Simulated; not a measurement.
**CH3NSe: trial inputs and their diagnosis**

3 inputs were typed for CH3NSe. Each is run as it stands; the log then has to tell whether the result can be used.

Program: an electronic-structure code, Gaussian basis. Level of theory: the settings change from run to run. These are calculated values, not measurements.

### 1 The molecule

The structure was relaxed beforehand with PBE0-D4 in a triple-zeta def2 set.

6 atoms, charge 0, spin multiplicity 1.

Atoms are counted from 1 here; the program's logs count them from 0.

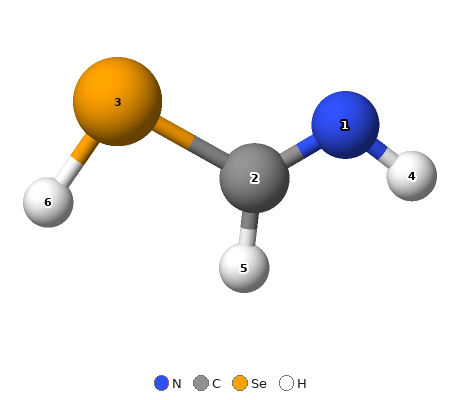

The structure; nitrogen blue, carbon grey, selenium orange, hydrogen white; atoms are numbered from 1 in the order of the file.

Coordinates:

| atom | x (Å) | y (Å) | z (Å) |
| --- | --- | --- | --- |
| N1 | -0.8116 | -1.1030 | -0.4170 |
| C2 | -0.1099 | -0.0906 | -0.1683 |
| Se3 | 0.7301 | 0.0766 | 1.5306 |
| H4 | -1.1992 | -1.0631 | -1.3580 |
| H5 | 0.0844 | 0.7465 | -0.8455 |
| H6 | 1.3482 | 1.3697 | 1.2120 |

### 2 Input 1

The input, in.yaml:

```yaml
crystal:
  periodic: [false, false, false]
  atoms:
    - {symbol: N, position_ang: [-0.828614, -0.996041, -0.495907]}
    - {symbol: C, position_ang: [-0.036855, -0.069979, -0.246928]}
    - {symbol: Se, position_ang: [0.711145, 0.067775, 1.450580]}
    - {symbol: Xx, position_ang: [-1.293254, -1.234367, -1.289551]}
    - {symbol: H, position_ang: [0.089513, 0.927270, -0.823971]}
    - {symbol: H, position_ang: [1.338408, 1.366377, 1.180445]}
basis:
  gaussian: {orbitals: "6-31G*"}
hamiltonian: {xc: {name: BHLYP}}
scf: {lower_state_search: light}
output: {forces: true}
```

Started as:

```
dft run in.yaml --threads 2 --pin off --events-out ev --progress --plain --max-ram 4352MiB
```

The program printed:

```text
Error: YAML parse error: error: line 7 column 16: `Xx` is not an element symbol (H … Og, case-exact)
 --> <input>:7:16
  |
5 |     - {symbol: C, position_ang: [-0.036855, -0.069979, -0.246928]}
6 |     - {symbol: Se, position_ang: [0.711145, 0.067775, 1.450580]}
7 |     - {symbol: Xx, position_ang: [-1.293254, -1.234367, -1.289551]}
  |                ^ `Xx` is not an element symbol (H … Og, case-exact)
8 |     - {symbol: H, position_ang: [0.089513, 0.927270, -0.823971]}
9 |     - {symbol: H, position_ang: [1.338408, 1.366377, 1.180445]}
  |
```

It took 0.05 s on 2 threads of Arm Neoverse V2, shared host.

What is wrong: The program refused the input. An element symbol is wrong. Its coordinates are also moved off the relaxed structure. Fix: correct the symbol.

### 3 Input 2

The input, in.yaml:

```yaml
crystal:
  periodic: [true, true, true]
  atoms:
    - {symbol: N, position_ang: [-0.811614, -1.103026, -0.417022]}
    - {symbol: C, position_ang: [-0.109947, -0.090599, -0.168257]}
    - {symbol: Se, position_ang: [0.730134, 0.076603, 1.530557]}
    - {symbol: H, position_ang: [-1.199214, -1.063106, -1.357980]}
    - {symbol: H, position_ang: [0.084432, 0.746486, -0.845508]}
    - {symbol: H, position_ang: [1.348209, 1.369743, 1.212010]}
basis:
  gaussian: {orbitals: aug-cc-pVTZ}
hamiltonian: {xc: {name: wB97}}
output: {forces: true}
```

Launched as before.

The program printed:

```text
Error: YAML parse error: error: line 2 column 3: crystal: missing field `lattice` (a structure is typed as `lattice` and `atoms`, a molecule's as `atoms` in Å alone, or read from a run's directory, `checkpoint`)
 --> <input>:2:3
  |
1 | crystal:
2 |   periodic: [true, true, true]
  |   ^ crystal: missing field `lattice` (a structure is typed as `lattice` and `atoms`, a molecule's as `atoms` in Å alone, or read from a run's directory, `checkpoint`)
3 |   atoms:
4 |     - {symbol: N, position_ang: [-0.811614, -1.103026, -0.417022]}
  |
```

Wall time 0.05 s (2 threads of Arm Neoverse V2, shared host).

What is wrong: The program refused the input. The molecule is marked periodic without a cell. Fix: set periodic to false, or give a lattice.

### 4 Input 3

The input, in.yaml:

```yaml
crystal:
  periodic: [false, false, false]
  atoms:
    - {symbol: N, position_ang: [-1.785552, -2.426657, -0.917448]}
    - {symbol: C, position_ang: [-0.241883, -0.199319, -0.370166]}
    - {symbol: Se, position_ang: [1.606296, 0.168527, 3.367225]}
    - {symbol: H, position_ang: [-2.638270, -2.338834, -2.987555]}
    - {symbol: H, position_ang: [0.185750, 1.642269, -1.860118]}
    - {symbol: H, position_ang: [2.966059, 3.013434, 2.666423]}
basis:
  gaussian: {orbitals: def2-TZVPD}
magnetization: {spin_polarized: true, initial_magnetization: 0}
hamiltonian: {xc: {name: BHLYP}}
```

Same command.

The program printed:

```text
Functional definition: BHLYP
  name "BHLYP"
  cite "Becke, J. Chem. Phys. 98, 1372 (1993) doi:10.1063/1.464304"
  cite "Becke, Phys. Rev. A 38, 3098 (1988) doi:10.1103/PhysRevA.38.3098"
  cite "Lee, Yang & Parr, Phys. Rev. B 37, 785 (1988) doi:10.1103/PhysRevB.37.785"
  parameter a = 0.5
  exchange = (1 - a)*b88_x + a*exact_x
  correlation = lyp_c
1070 factors; their error is unknown
mean field evaluation 1: about -67856.2807 eV, gradient 6.7e1 eV
mean field evaluation 2: about -67505.3388 eV, gradient 1.6e2 eV
mean field evaluation 4: about -67671.2643 eV, gradient 1.4e2 eV
mean field evaluation 8: about -67894.4795 eV, gradient 3.5e0 eV
mean field evaluation 16: about -67902.9445 eV, gradient 3.0e0 eV
mean field evaluation 32: about -67903.4561 eV, gradient 2.3e-5 eV
mean field evaluation 64: about -67904.4487 eV, gradient 2.6e-2 eV
mean field evaluation 96: about -67903.9096 eV, gradient 1.2e-1 eV
mean field evaluation 128: about -67902.9786 eV, gradient 6.8e0 eV
mean field evaluation 160: about -67904.4280 eV, gradient 8.8e-2 eV
mean field evaluation 192: about -67904.2172 eV, gradient 4.4e-1 eV
mean field evaluation 224: about -67904.3202 eV, gradient 6.4e-3 eV
Error: SIGTERM received: run cancelled behind 228 evaluations of the mean field
```

Wall time 91 s (2 threads of Arm Neoverse V2, shared host).

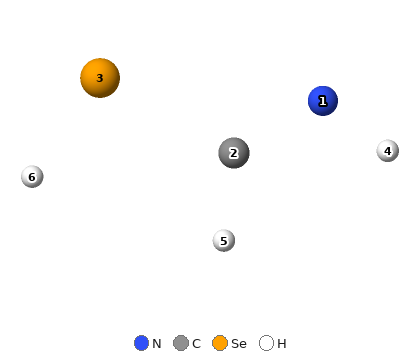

The geometry of this input.

What is wrong: Time ran out. The geometry is stretched to more than twice its size. The shortest distance is 2.24 Å (N1–H4), against 1.02 Å in the relaxed molecule. To mend it, use the relaxed coordinates.

### 5 Summary

| input | level | ended | cause | time |
| --- | --- | --- | --- | --- |
| 1 | BHLYP/6-31G* | refused | an element symbol is wrong | 0.05 s |
| 2 | wB97/aug-cc-pVTZ | refused | the molecule is marked periodic without a cell | 0.05 s |
| 3 | BHLYP/def2-TZVPD | timeout | the geometry is stretched to more than twice its size | 91 s |

2 refused, 1 timeout. A refusal costs next to no computing time.
